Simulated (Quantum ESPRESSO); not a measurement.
# Resistivity of Au from phonon scattering

Au, cubic, space group Fm3̄m (No. 225); a = 4.080 Å. Computed with PBEsol in Quantum ESPRESSO: phonons by linear response on 4 × 4 × 4 wavevectors and couplings interpolated to a 48 × 48 × 48 mesh.

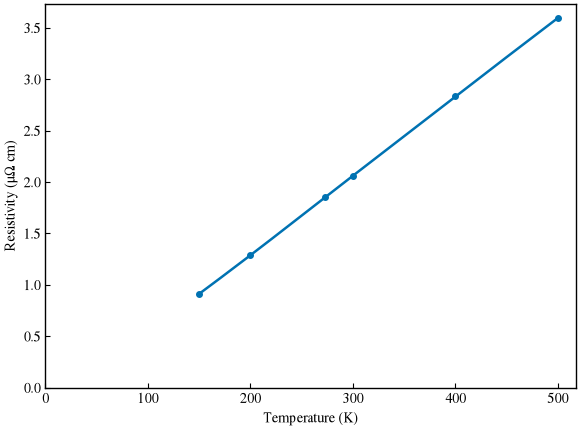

At 300 K scattering by phonons gives 2.06 μΩ cm. The measured resistivity of Au is 2.27 μΩ cm, so the calculation is 9 % too low. Above room temperature the resistivity rises as T to the power 1.09, almost in proportion to T. Impurities, defects and surfaces, which add to the resistivity of a real sample, are left out.

Spin–orbit coupling is left out; with Au in the crystal it can change these values noticeably.

Wall times in the study that this comes from, which may hold more runs than are used here (PBEsol, Au, 1 atom, cutoff 1034 eV), all on 8 MPI ranks of Arm Neoverse V2, shared host:

| program | run | k-mesh | q-mesh | fine q-mesh | dense mesh | wall time |
| --- | --- | --- | --- | --- | --- | --- |
| Quantum ESPRESSO's pw.x | SCF | 12×12×12 | – | – | – | 2.7 s |
| Quantum ESPRESSO's ph.x | phonons by linear response | 12×12×12 | 4×4×4 | – | – | 8 min |
| Quantum ESPRESSO's epw.x | resistivity from the Boltzmann equation | 8×8×8 | 4×4×4 | 24×24×24 | 48×48×48 | 17 min |

Each time is that of one step. Some steps read the files of earlier runs, which need not all be listed here.

[This study's Quantum ESPRESSO runs used version 7.5.]
